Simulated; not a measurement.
# How the field shapes the ³³S line of MgS

MgS in the hexagonal space group P6₃mc. The field gradients at the nuclei come from a PBE calculation by the program. ³³S has spin 3/2. Drawn is its central transition under fast spinning, to second order in the quadrupolar coupling, with 0.25 ppm of broadening; dotted lines mark the isotropic shift.

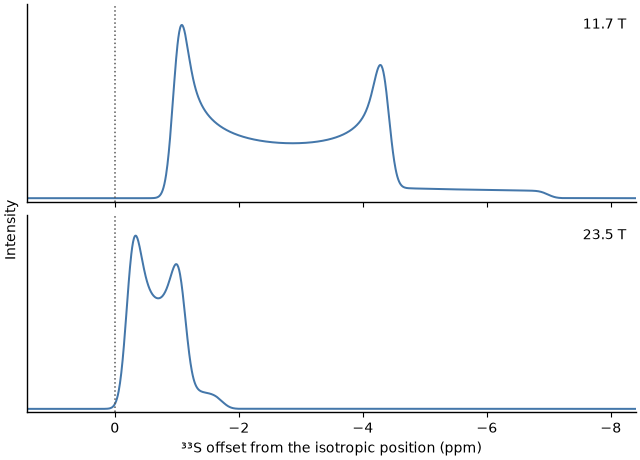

```
site                 neighbours  atoms in the computed cell  C_Q (MHz)     η
   S  four Mg at 2.45 to 2.46 Å                           2       0.40  0.00
```

One site gives one such line: its steps and horns come from crystallites in all orientations, not from several sites. The second-order effect pulls the line to the right of its isotropic position, the centre of gravity of S by 2.8 ppm at 11.7 T and by 0.7 ppm at 23.5 T. In ppm it falls with the square of the field, so the width shrinks by the same factor, 4.0. This is not the usual form of MgS, which has the space group Fm3̄m.

The run (SCF and fields at the nuclei, PBE, MgS, 4 atoms, k-mesh 7×7×4, cutoff 420 eV) took 1.7 s on 2 threads of Arm Neoverse V2, shared host.
